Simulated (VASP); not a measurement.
# Bands of Mn₃Sn along high-symmetry lines by spin

Mn₃Sn in the hexagonal space group P6₃/mmc, with a = 5.315 Å and c = 4.154 Å. An LDA calculation by VASP (5 × 5 × 6 k-points). The cell of 8 atoms carries a moment of 8.18 μB. Zero is the Fermi level, the same for both spins.

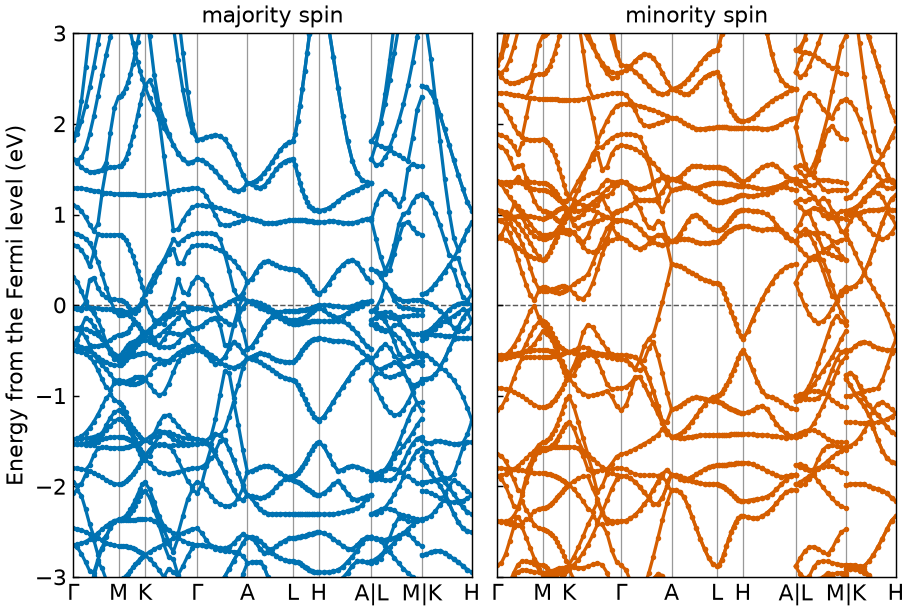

Five majority bands cross the Fermi level. Two minority bands cross the Fermi level. The bands are those of this one magnetic state; whether another order of the moments lies lower isn't tested here. Spin–orbit coupling is left out; with Sn in the crystal it would split and shift some of these bands, gaps included.

The run (VASP, SCF and bands, LDA, spin-polarised, Mn3Sn, 8 atoms, k-mesh 5×5×6, cutoff 400 eV) took 3.2 min on 4 MPI ranks of AMD EPYC 7R43 (Zen 3), shared host.
